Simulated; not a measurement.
Take the following structure.

```
K Li Fe Cl
1.0
    12.65009    0.00000    0.00000
    -6.32505   10.95530    0.00000
     0.00000    0.00000    6.22312
K Li Fe Cl
9 3 3 18
Cartesian
  6.3250 7.3035 4.1487
  3.1625 9.1294 2.0744
  -3.1625 9.1294 2.0744
  6.3250 0.0000 0.0000
  3.1625 1.8259 4.1487
  9.4876 1.8259 4.1487
  0.0000 3.6518 2.0744
  -3.1625 5.4777 0.0000
  3.1625 5.4777 0.0000
  0.0000 0.0000 0.0000
  6.3250 3.6518 2.0744
  0.0000 7.3035 4.1487
  0.0000 0.0000 3.1116
  6.3250 3.6518 5.1859
  0.0000 7.3035 1.0372
  6.3250 5.6342 0.4686
  1.7168 8.2947 5.7545
  -1.7168 8.2947 5.7545
  4.6082 9.9641 4.6173
  -4.6082 9.9641 4.6173
  6.3250 8.9729 1.6058
  0.0000 9.2860 2.5430
  1.7168 0.9912 1.6058
  10.9333 0.9912 1.6058
  4.6082 2.6606 0.4686
  8.0419 2.6606 0.4686
  6.3250 1.6693 3.6802
  0.0000 1.9824 4.6173
  8.0419 4.6430 3.6802
  4.6082 4.6430 3.6802
  -1.7168 6.3123 2.5430
  1.7168 6.3123 2.5430
  0.0000 5.3211 5.7545
```

Q: Give a crystallographic description of this input.

A: This is K3LiFeCl6. The atoms follow space group R-3m (No. 166); the Bravais lattice is rhombohedral (trigonal R). Cell content 9 K, 3 Li, 3 Fe, 18 Cl; Z = 3. The polyhedra are FeCl6 octahedra; they share no atoms with one another. The coordination shell of K holds six Cl at 3.04 to 3.20 Å. Li bonds to six Cl in a distorted octahedral arrangement at 2.55 Å. Around each Fe lie six Cl in an octahedral arrangement at 2.49 Å. The Cl atoms are each bonded to three K, one Li and one Fe in a distorted square pyramidal arrangement (3.04 to 3.20 Å to K, 2.55 Å to Li, 2.49 Å to Fe). With all bonds counted the structure is a three-dimensional framework. Leaving out the bonds to K and Li, what remains is separate FeCl6 groups.

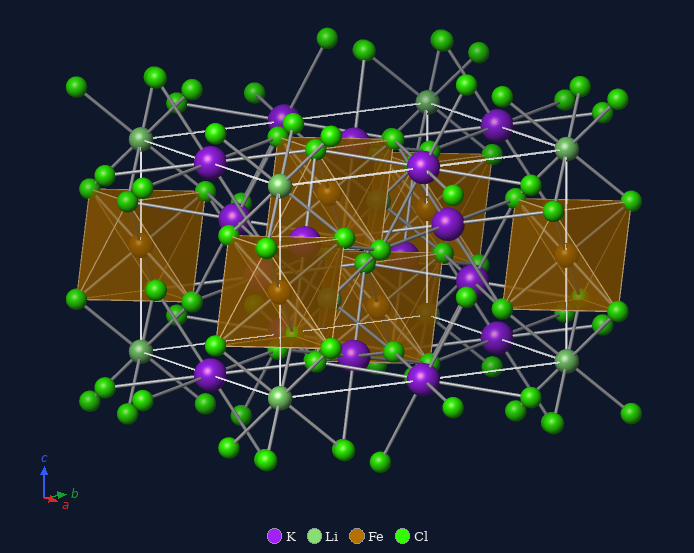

The figure gives a polyhedral picture of the atoms, viewed slightly off an axis. The lines enclose the conventional unit cell; boundary atoms appear with their images. Some atoms of the next cells are drawn as well.

The model was built from a structure listed in the Materials Project. The geometry comes from a coarse first relaxation with the program, DFT PBE+D3(BJ), scalar-relativistic, plane waves, PAW.

Run time: the PBE+D3(BJ) cell relaxation behind this (11 atoms in its input) took 15 s (wall time) on 2 threads of AMD EPYC 9R45 (Zen 5), with a peak memory of 0.81 GiB. Command: `dft run input.yaml --threads 2 --pin off --max-ram 5120MiB --backend cpu --events-out ev --progress --plain --runs-dir out`. The host was shared, so the time is rough. The program was a development build.
